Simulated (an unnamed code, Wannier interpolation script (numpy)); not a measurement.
# Strain and the Hall conductivities of Fe

How sensitive is the Hall response of Fe to the lattice?

Program: the unnamed code. Level of theory: PBEsol, plane waves, spinors with spin–orbit coupling; Wannier interpolation. Results are calculated unless marked as measured.

The database entry behind the starting cell differs from later determinations by our own check (an axis about 0.7 % long against later determinations), so it need not match the best structure at ambient conditions.

**1. The structure**

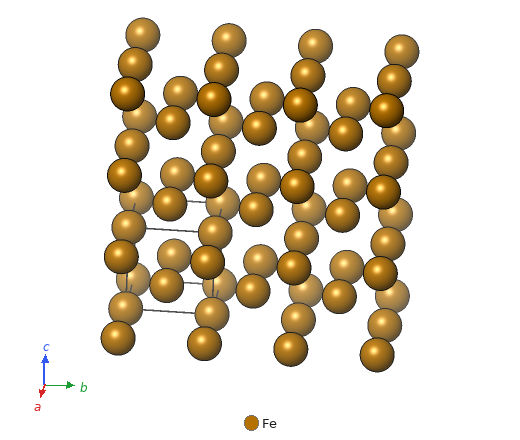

The starting structure, seen slightly off an axis (iron orange). 2×3×3 cells are drawn. This picture shows the conventional cell, with its axes. Some periodic images of atoms are drawn too.

The cell is taken from the Crystallography Open Database. 

**2. Self-consistent run, the unnamed code**

Anomalous and spin Hall currents need spin–orbit coupling here, so the states are spinors from the start. The run fixes the density and the energy scale for the windows of the Wannier step. With the coupling on, the direction of the moments lowers the symmetry and decides which components may be finite. A path through the zone is solved too, as a test for the model.

Starting order: parallel moments, majority spin along (0.00, 0.00, 1.00).

Contents of input.yaml:

```yaml
crystal:
  lattice:
    - [-1.443, 1.443, 1.443]
    - [1.443, -1.443, 1.443]
    - [1.443, 1.443, -1.443]
  atoms:
    - { symbol: Fe, position: [0.0, 0.0, 0.0], spin: 2.8, spin_axis: [0.0, 0.0, 1.0] }
kpoints:
  mp_grid: { grid: [10, 10, 10] }
  band_path:
    path:
      - [0.0, 0.0, 0.0]
      - [0.5, -0.5, 0.5]
      - [0.0, 0.0, 0.5]
      - [0.0, 0.0, 0.0]
      - [0.25, 0.25, 0.25]
      - [0.5, -0.5, 0.5]
    npoints: 15
scf:
  occupations: { method: fermi_dirac, width: 0.05 }
  n_extra_bands: 12
  max_iter: 120
hamiltonian:
  xc: pbesol
  pseudopotentials: { kind: nc_fr }
magnetization:
  noncollinear: true
  spin_orbit: true
basis:
  ecutwfc: 980.0
output:
  write_bands: true
  eigenvalues: true
checkpoint:
  write: ck
```

Launch:

```
$ dft run input.yaml --threads 2 --pin off --max-ram 5120MiB --backend cpu --events-out ev --progress --plain --runs-dir out
```

Numbers of over 12 decimals in the logs are rounded to 6 here.

The program printed:

```text
Warning: basis.ecutwfc = 980 eV is below the records' recommended 1224.512381 eV, and the density's cutoff is lower with it unless basis.ecutrho_ratio is high enough to keep the records' density cutoff: compare with a run at a higher cutoff
scf.n_extra_bands = 12 over 16 filled bands (N_el = 16.0): the run solves 28 bands
Engine: dft, aarch64-unknown-linux-gnu
Pseudopotentials: kind: nc_fr
[...]
k-point 0: bands = [... 12 lower, 14.8997, 16.0114, 16.0190, 16.9990, 17.0205, 17.0520, 18.9034, 18.9045, ... 8 higher]
  k-point 1: bands = [... 12 lower, 15.0866, 15.9297, 16.0433, 16.9047, 16.9947, 17.2621, 18.7859, 18.9307, ... 8 higher]
  k-point 2: bands = [... 12 lower, 15.6397, 15.8363, 16.0712, 16.5881, 16.8234, 17.8799, 18.6092, 18.9660, ... 8 higher]
  k-point 101: bands = [... 12 lower, 17.0883, 17.1231, 17.1576, 19.5477, 19.5834, 19.6184, 26.4202, 26.4805, ... 8 higher]
[key lines of the parts left out:]
SCF converged after 14 iterations
Magnetization: |M| = 2.2610 μB,  M = (-0.0000, -0.0000, +2.2610) μB
Free energy (F): -3406.673950 eV
Fermi energy:    17.109115 eV
```

Elapsed: 42 s, on 2 threads of Arm Neoverse N1, shared host; peak memory 0.4 GiB.

This step gave:

* Fermi energy: 17.11 eV
* magnetization: 2.261 μB

The run ends ferromagnetic, in the typed pattern.

The cutoff lies under the one recommended for these potentials, to save time; total energies need not be converged at it.

**3. Overlaps and projections**

Hall sums need up to millions of k-points, far too many to solve directly. Wannier functions carry the Hamiltonian from a coarse mesh to any point. States in the frozen window are kept exactly on the mesh, and the wide outer window gives the s and p orbitals states to project on.

Trial orbitals: Fe 4s, Fe 4p and Fe 3d (18 spinor functions). The windows are counted from the Fermi energy of the run before: outer to 47.4 eV above it, frozen to 3.0 eV.

input.yaml, the sections that differ from step 2:

```yaml
kpoints:
  mp_grid: { grid: [10, 10, 10] }
checkpoint:
  read: ck
  post_process_only: true
output:
  wannier:
    kmesh: [7, 7, 7]
    projections:
      - { species: Fe, l: s, shell: 4 }
      - { species: Fe, l: p, shell: 4 }
      - { species: Fe, l: d, shell: 3 }
    seedname: w
    disentanglement:
      window: [8.8, 64.52]
      frozen_window: [8.8, 20.11]
      conv_tol: 1.0e-07
      mix: 0.5
    minimise: true
    conv_tol: 1.0e-05
    max_iter: 1500
    write_tb: true
    ahc: { kmesh: [21, 21, 21], sigma_tolerance_s_per_cm: 10.0 }
# crystal, scf, hamiltonian, magnetization, basis: as in step 2
```

The program printed:

```text
[...]
Fe: the file doesn't list 4p, so it is added from the neutral free atom
[...]
Crystal: 1 atoms, lattice volume = 12.019 Å³
Basis set: ecut = 980 eV, 887 PW (Γ)
Bands: 28, of which v1, the nominal top of the filled ones, is band 16 counted from 1 (15 counted from 0)
Symmetry: 8 space group operations + 8 with time reversal
[...]
k-points: 102 of 1000 (time reversal used)
[...]
WARN: <dir> 112 periodic images of 112 elements of H(R) lie 4.88e-4 to 1.95e-3 Å beyond their element's nearest image, near the 9.77e-4 Å window within which an element is shared among its images; whether they share it moves the interpolated H(k) by 4.6e-3 eV (Frobenius norm, root mean square over the Brillouin zone); at the model's own mesh points H(k) does not change
[key lines of the parts left out:]
Magnetization: |M| = 2.2610 μB,  M = (-0.0000, -0.0000, +2.2610) μB
Free energy (F): -3406.673950 eV
Fermi energy:    17.109115 eV
```

The job ended after 2.6 min (2 threads; peak memory 1.1 GiB; 4.9 min of CPU time).

Read from the output:

- gauge-invariant spread: 10.45 Å²
- total spread: 12.91 Å²
- line searches of the spread: 35
- subspace iterations: 79
- mean miss of frozen states between mesh points: 0.004473 eV

The run warns that some states missed the solver's threshold; the test on the path below shows whether that reached the model.

**4. Interpolation on dense meshes**

The Berry curvature peaks sharply where spin–orbit coupling splits states near the Fermi energy, so the sum is repeated on finer meshes, and a temperature smooths the occupation step.

A script picks the subspace from the projections, lowers the spread by a short descent, and takes spin and orbital operators from the orthonormalised projections. Pairs of states closer than 0.02 eV are damped in the spin and orbital sums (the key broadening serves the optics alone). Meshes are rounded to multiples of the Wannier mesh, and the results are averaged over the point group, which imposes its zeros and equalities. The tops of the windows are set anew from the energies on the Wannier mesh. Vectors are given as (σ_yz, σ_zx, σ_xy). The axis is that of the majority spin, which the programs print as a positive magnetization (up less down electrons); the magnetic moment of electrons points against their spin, so papers that count along it give the other sign.

Contents of berry.in:

```
seed = w
model = projections
fermi_energy = 17.10912
temperature = 300
threads = 2
electrons = 8
moments = -0.000 -0.000 2.240
meshes = 28 28 28  56 56 56  91 91 91
reduce_mesh = true
outer_window = 8.8 61.87
frozen_window = 8.8 20.11
subspace_iterations = 15
spread_steps = 150
start = atomic
broadening = 0.1
plane = -0.0 -0.5 -0.5  0 1 0  0 0 1
plane_points = 61
node_window = 0.2
node_mesh = 14
tight_binding_limit = true
bands_file = bands.tsv
path = 0 0 0  0.5 -0.5 0.5  -0 0 0.5  0 0 0  0.25 0.25 0.25  0.5 -0.5 0.5
check_window = 1.5
```

Launch:

```
$ python berry.py berry.in
```

The program printed:

```text
Wannier interpolation of Berry-phase quantities

 bands 44, functions 18, k-points 343 (7 7 7), neighbours 12
 states in the outer window: 28 to 34; frozen: 10 to 12
 subspace: Omega_I = 10.7617 A^2 after 15 iterations; least singular value of the projections 7.73e-02; spread descent 15 steps; share on the trial orbitals 0.9907
 total spread 17.5047 A^2
   n      centre (A)                     spread (A^2)
   1    0.0000    0.0000    0.0000     1.3996
   2    0.0000    0.0000    0.0000     1.4373
   3    0.0000    0.0000    0.0000     1.6081
   4    0.0000    0.0000    0.0000     1.6615
   5    0.0000    0.0000    0.0000     1.6081
   6    0.0000    0.0000    0.0000     1.6615
[...]
sums are averaged over 16 operations of the point group (8 with time reversal)
 Fermi level of the model for 8 electrons at 300 K: 17.1000 eV (-9 meV from the typed one)

 bands on the path within 1.5 eV of the Fermi level: miss against the run's own, r.m.s. 7.0 meV, largest 26 meV (696 levels)
 model ready after 20 s

 anomalous Hall conductivity at the Fermi level (S/cm)
   mesh            T = 0: yz          zx          xy    |  T: yz          zx          xy       seconds   points summed
   28   28   28          0.0         0.0      -745.7  |         0.0         0.0      -688.0      10.9     21952
   56   56   56          0.0         0.0      -731.2  |         0.0         0.0      -922.5       9.7     20237
   91   91   91          0.0         0.0      -841.6  |         0.0         0.0      -764.2      32.6     67228
 mesh 28 28 28: spin Hall z:xy x:yz y:zx      42.6     664.7     695.5; orbital    2250.3    2172.0    2286.9; Nernst   0.000   0.000  -1.366
 mesh 56 56 56: spin Hall z:xy x:yz y:zx     174.0     854.9     909.4; orbital    2278.6    2300.5    2298.6; Nernst   0.000   0.000   1.611
 mesh 91 91 91: spin Hall z:xy x:yz y:zx      92.9     607.7     598.9; orbital    2265.2    2263.7    2271.8; Nernst   0.000   0.000  -1.477
 without the off-diagonal position elements, mesh 56 56 56, at T:         0.0         0.0      -917.5
 largest part removed by the averaging on the shifted mesh 28 28 28 (noise of model and mesh): ahc 12, shc 341, ohc 82

 at the Fermi level, T = 300 K: states below 8.000, density of states 1.127 /eV a cell
 anomalous Nernst conductivity yz zx xy (A/(m K)):     0.000     0.000    -1.477
 plasma energies xx yy zz (eV):    6.209    6.209    6.182
 spin moment of the model (muB):    0.000    0.000    2.314
 orbital moment about the atoms (muB):   0.0000   0.0000   0.0558
 spin Hall conductivity ((hbar/e) S/cm); rows current, columns field
   x         0.0        0.0        0.0
             0.0        0.0      607.7
             0.0     -598.9        0.0
   y         0.0        0.0     -607.7
             0.0        0.0        0.0
           598.9        0.0        0.0
   z         0.0       92.9        0.0
           -92.9        0.0        0.0
             0.0        0.0        0.0
 orbital (atom-centred) Hall conductivity ((hbar/e) S/cm); rows current, columns field
   x         0.0        0.0        0.0
             0.0        0.0     2263.7
             0.0    -2271.8        0.0
   y         0.0        0.0    -2263.7
             0.0        0.0        0.0
          2271.8        0.0        0.0
   z         0.0     2265.2        0.0
         -2265.2        0.0        0.0
             0.0        0.0        0.0
[...]
curvature map on 61 x 61 points: largest |Omega| x y z (A^2)       25.6       25.6       16.6

 touching points of neighbouring bands within 0.2 eV: 33 found (7 s; the search isn't exhaustive)
    k (fractional)              lower band  E-EF (eV)  Chern number
  -0.1589   0.1589   0.1764        8      -0.055 line or unresolved
   0.1589  -0.1589   0.1764        8      -0.055 line or unresolved
   0.1225  -0.1225  -0.1127        8      -0.096 line or unresolved
  -0.1225   0.1225  -0.1127        8      -0.096 line or unresolved
   0.0858  -0.0858   0.0926        8      -0.096 line or unresolved
  -0.0858   0.0858   0.0926        8      -0.096 line or unresolved
  -0.0780   0.0780  -0.0746        8      -0.094 line or unresolved
   0.0780  -0.0780  -0.0746        8      -0.094 line or unresolved
   0.0832  -0.0832   0.0783        8      -0.095 line or unresolved
  -0.1638   0.1638   0.1887        8      -0.050 line or unresolved
   0.1638  -0.1638   0.1887        8      -0.050 line or unresolved
   0.2449  -0.2449   0.4908        7       0.160 line or unresolved
  -0.2449   0.2449   0.4908        7       0.160 line or unresolved
   0.1822  -0.1822   0.1620        8      -0.050 line or unresolved
  -0.1822   0.1822   0.1620        8      -0.050 line or unresolved
   0.0343   0.0343  -0.0343        9      -0.052       -1
   0.2221  -0.2221  -0.4172        7      -0.037 line or unresolved
  -0.2221   0.2221  -0.4172        7      -0.037 line or unresolved
  -0.4707  -0.4707   0.4707        6       0.014       +1
  -0.2444   0.2444  -0.4847        7       0.156 line or unresolved
   0.2444  -0.2444  -0.4847        7       0.156 line or unresolved
   0.0744  -0.0744   0.0776        8      -0.094 line or unresolved
  -0.4229   0.4229   0.2251        7      -0.012 line or unresolved
   0.4229  -0.4229   0.2251        7      -0.012 line or unresolved
  -0.4983   0.4983  -0.2452        7       0.163 line or unresolved
   0.4983  -0.4983  -0.2452        7       0.163 line or unresolved
   0.4632  -0.4632  -0.2407        7       0.121 line or unresolved
  -0.4632   0.4632  -0.2407        7       0.121 line or unresolved
   0.2404  -0.2404  -0.4620        7       0.119 line or unresolved
  -0.2404   0.2404  -0.4620        7       0.119 line or unresolved
  -0.2213   0.2213   0.2261        9       0.135 line or unresolved
   0.2213  -0.2213   0.2261        9       0.135 line or unresolved
  -0.0343  -0.0343   0.0343        9      -0.052       +1

 done after 89 s
```

It took 90 s on 2 threads; peak memory 0.63 GiB; 2.5 min of CPU time.

The model follows the run's bands within 1.5 eV of the Fermi energy to 7.0 meV r.m.s. and 26 meV at worst, inside the 50 and 400 meV that were set as limits.

On the meshes from coarse to fine the Hall conductivity along the spin axis at 300 K reads -688, -923 and -764 S/cm. The last step changes it by about 21 %, so the sum is not converged.

On the meshes from coarse to fine the spin Hall component z:xy at 300 K reads 43, 174 and 93 (hbar/e) S/cm. The last step changes it by about 87 %, so the sum is not converged.

T = 300 K, mesh [91, 91, 91]. Anomalous Hall conductivity, xy against shift of the Fermi energy, zero at the neutral filling:

```
shift of the Fermi energy (eV)  anomalous Hall conductivity, xy (S/cm)
                          -1.4                                     475
                          -1.2                                    -436
                          -1.0                                   -1301
                          -0.8                                     514
                          -0.6                                     360
                          -0.4                                   -66.8
                          -0.2                                    -566
                           0.0                                    -764
                           0.2                                    -950
                           0.4                                    -412
                           0.6                                    -395
                           0.8                                    -364
                           1.0                                    -373
                           1.2                                    -394
                           1.4                                    -433
```

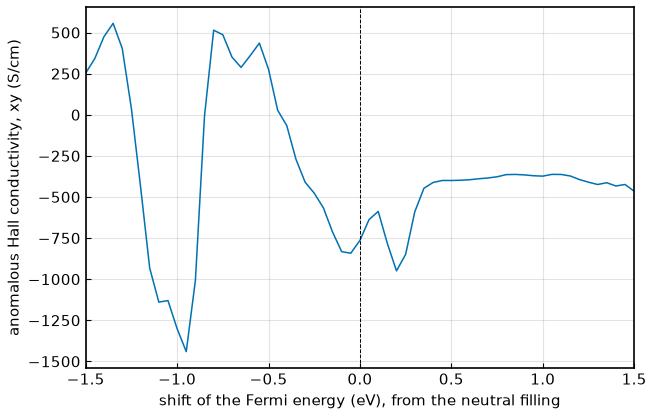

Anomalous Hall conductivity, xy against shift of the Fermi energy.

T = 300 K, mesh [91, 91, 91]. Spin Hall conductivity, z:xy against shift of the Fermi energy, zero at the neutral filling:

| shift of the Fermi energy (eV) | spin Hall conductivity, z:xy ((hbar/e) S/cm) |
| --- | --- |
| -1.4 | -185 |
| -1.2 | -292 |
| -1.0 | 249 |
| -0.8 | 243 |
| -0.6 | -26.1 |
| -0.4 | 62.3 |
| -0.2 | 137 |
| 0.0 | 92.9 |
| 0.2 | 92.9 |
| 0.4 | -85.7 |
| 0.6 | -95.1 |
| 0.8 | -82.5 |
| 1.0 | -58.2 |
| 1.2 | -29.5 |
| 1.4 | 8.70 |

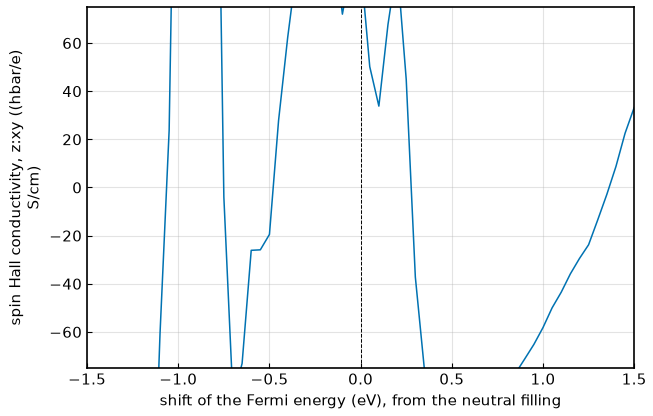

Spin Hall conductivity, z:xy, plotted against shift of the Fermi energy.

**5. The state with spin–orbit coupling, the unnamed code**

The cell is changed (axial strain +0.020, counted from the unstrained cell), and the chain is run anew.

Starting order: parallel moments, majority spin along (0.00, 0.00, 1.00).

The cell differs from the one that the last finished run ended in (α 109.5 → 110.3°, β 109.5 → 110.3°, γ 109.5 → 107.9°).

input.yaml, the sections that differ from step 3:

```yaml
crystal:
  lattice:
    - [-1.4287829, 1.4287829, 1.47186]
    - [1.4287829, -1.4287829, 1.47186]
    - [1.4287829, 1.4287829, -1.47186]
  atoms:
    - { symbol: Fe, position: [0.0, 0.0, 0.0], spin: 2.8, spin_axis: [0.0, 0.0, 1.0] }
kpoints:
  mp_grid: { grid: [10, 10, 10] }
  band_path:
    path:
      - [0.0, 0.0, 0.0]
      - [0.0, 0.0, 0.5]
      - [0.25, 0.25, 0.25]
      - [0.0, 0.5, 0.0]
      - [0.0, 0.0, 0.0]
      - [0.5, 0.5, -0.5]
    npoints: 15
output:
  write_bands: true
  eigenvalues: true
checkpoint:
  write: ck
# scf, hamiltonian, magnetization, basis: as in step 3
```

Launch:

```
$ dft run input.yaml --threads 2 --pin off --max-ram 5120MiB --backend cpu --events-out ev --progress --plain --runs-dir out
```

The program printed:

```text
[...]
Crystal: 1 atoms, lattice volume = 12.019 Å³
Basis set: ecut = 980 eV, 831 PW (Γ)
Bands: 28, of which v1, the nominal top of the filled ones, is band 16 counted from 1 (15 counted from 0)
Symmetry: 8 space group operations + 8 with time reversal
[...]
k-points: 102 of 1000 (time reversal used)
[...]
k-point 0: bands = [... 12 lower, 14.9684, 15.9729, 16.0928, 16.9667, 17.0186, 17.2009, 18.8334, 19.0457, ... 8 higher]
  k-point 1: bands = [... 12 lower, 15.0425, 15.9715, 15.9988, 16.8500, 17.1504, 17.2181, 18.8369, 18.9125, ... 8 higher]
  k-point 2: bands = [... 12 lower, 15.6124, 15.9106, 16.0419, 16.5101, 16.9419, 17.8533, 18.7484, 18.9163, ... 8 higher]
  k-point 101: bands = [... 12 lower, 17.0670, 17.1122, 17.1815, 19.5809, 19.5934, 19.6516, 25.8083, 26.0548, ... 8 higher]
[key lines of the parts left out:]
SCF converged after 13 iterations
Magnetization: |M| = 2.2872 μB,  M = (-0.0000, -0.0000, +2.2872) μB
Free energy (F): -3406.672145 eV
Fermi energy:    17.123038 eV
```

It took 43 s on 2 threads; peak memory 0.4 GiB; 86 s of CPU time.

This step gave:

```
Fermi energy  : 17.12 eV
magnetization : 2.287 μB
```

The run ends ferromagnetic, in the typed pattern.

**6. Wannier functions**

The Wannier step is made anew for this run.

Trial orbitals: Fe 4s, Fe 4p and Fe 3d (18 spinor functions). The windows are counted from the Fermi energy of the run before: outer to 47.4 eV above it, frozen to 3.0 eV.

input.yaml, the sections that differ from step 5:

```yaml
kpoints:
  mp_grid: { grid: [10, 10, 10] }
checkpoint:
  read: ck
  post_process_only: true
output:
  wannier:
    kmesh: [7, 7, 7]
    projections:
      - { species: Fe, l: s, shell: 4 }
      - { species: Fe, l: p, shell: 4 }
      - { species: Fe, l: d, shell: 3 }
    seedname: w
    disentanglement: { window: [8.79, 64.54], frozen_window: [8.79, 20.12] }
# crystal, scf, hamiltonian, magnetization, basis: as in step 5
```

The program printed:

```text
[...]
Fe: the file doesn't list 4p, so it is added from the neutral free atom
[...]
Crystal: 1 atoms, lattice volume = 12.019 Å³
Basis set: ecut = 980 eV, 831 PW (Γ)
Bands: 28, of which v1, the nominal top of the filled ones, is band 16 counted from 1 (15 counted from 0)
Symmetry: 8 space group operations + 8 with time reversal
[...]
k-points: 102 of 1000 (time reversal used)
[...]
--- Band table (eV; the first three rows and the last of 102) ---
  k-point 0: bands = [... 12 lower, 14.9684, 15.9729, 16.0928, 16.9667, 17.0186, 17.2009, 18.8334, 19.0457, ... 8 higher]
  k-point 1: bands = [... 12 lower, 15.0425, 15.9715, 15.9988, 16.8500, 17.1504, 17.2181, 18.8369, 18.9125, ... 8 higher]
  k-point 2: bands = [... 12 lower, 15.6124, 15.9106, 16.0419, 16.5101, 16.9419, 17.8533, 18.7484, 18.9163, ... 8 higher]
  k-point 101: bands = [... 12 lower, 17.0670, 17.1122, 17.1815, 19.5809, 19.5934, 19.6516, 25.8083, 26.0548, ... 8 higher]
[key lines of the parts left out:]
Magnetization: |M| = 2.2872 μB,  M = (-0.0000, -0.0000, +2.2872) μB
Free energy (F): -3406.672145 eV
Fermi energy:    17.123038 eV
```

It took 82 s on 2 threads; peak memory 1.1 GiB; 2.6 min of CPU time.

The run warns that some states missed the solver's threshold; the test on the path below shows whether that reached the model.

The run wrote the overlaps, projections and energies for the next step.

[end of part 1 of 2]

[Logs and program files are shortened in this print: banners, set-up blocks, solver, clock and traceback lines can be left out without a mark of their own.]

[Logs are printed without paths, hosts, clocks, repeated set-up lines and the standing remarks that a program may print on its own settings, such as how far it seeks lower states.]

[Hosts, paths, dates, database ids (printed as entryN), source tags and the programs' standing remarks are cut or masked in the printed files.]

[Where a cell is said to come from a database of computed structures, the database is the Materials Project.]

[Lattice constants of own cells that a recipe calls measured were typed without a cited source.]
